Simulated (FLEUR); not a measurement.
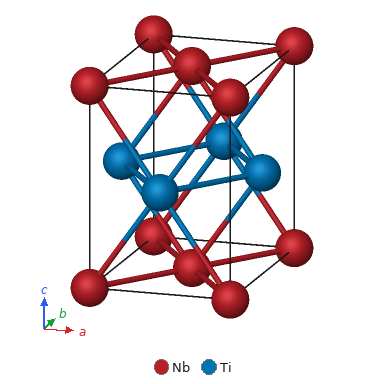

System: TiNb, space group Cmmm (No. 65). The picture shows the conventional cell.

The given structure:
```
CELL_PARAMETERS angstrom
1.64100 -2.31805 0.00000
1.64100 2.31805 0.00000
0.00000 0.00000 4.64595
ATOMIC_POSITIONS crystal
Nb 0.00000 0.00000 0.00000
Ti 0.50000 0.50000 0.50000
```

How it was computed, with FLEUR MaX-R8.1 (later development tree): all-electron LAPW DFT, no spin polarisation; energies at scaled volumes of the given cell, shape and fractions fixed, counted from the fit's minimum, third-order Birch-Murnaghan fit. Level: PBEsol.

k mesh 10×10×6; occupations Fermi–Dirac; smearing width 0.05 eV; potentials all electron; program settings basis FLAPW, kmax 4.1 1/bohr.

Predict the energy against volume. The volume takes the values 16.61, 16.97, 17.32, 17.67, 18.03, 18.38, 18.73 Å³/atom.

A third-order Birch–Murnaghan fit gives V0 = 16.92 Å³/atom, B0 = 145 GPa and B′ = 3.4. The energy is 2.67 meV/atom at volume 16.61 Å³/atom and 75.37 meV/atom at 18.73 Å³/atom; the lowest computed point is at volume 16.97 Å³/atom (0.04 meV/atom).

```tsv
volume (Å³/atom)	energy (meV/atom)
16.61	2.67
16.97	0.04
17.32	4.05
17.67	14.10
18.03	29.63
18.38	50.22
18.73	75.37
```

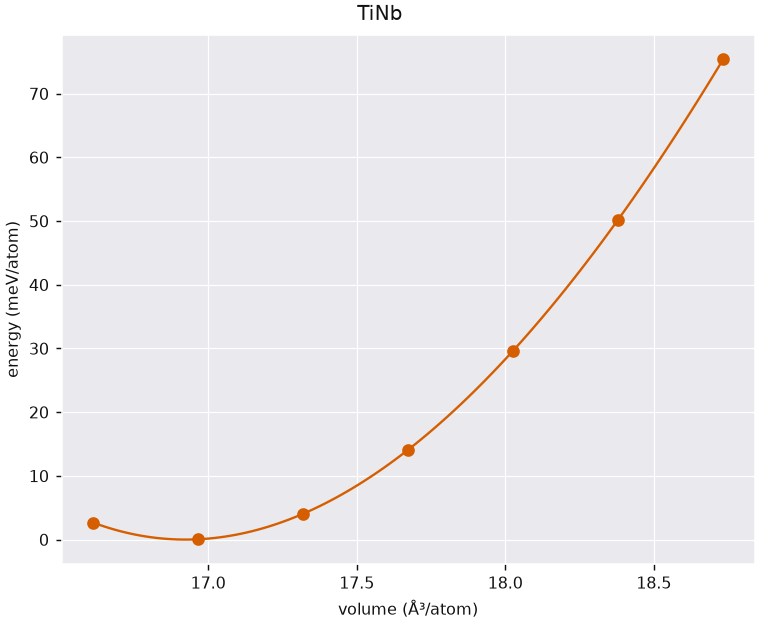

Limits of the calculation: shape and atomic fractions are frozen while scaling, which makes layered, chain and framework solids too stiff.
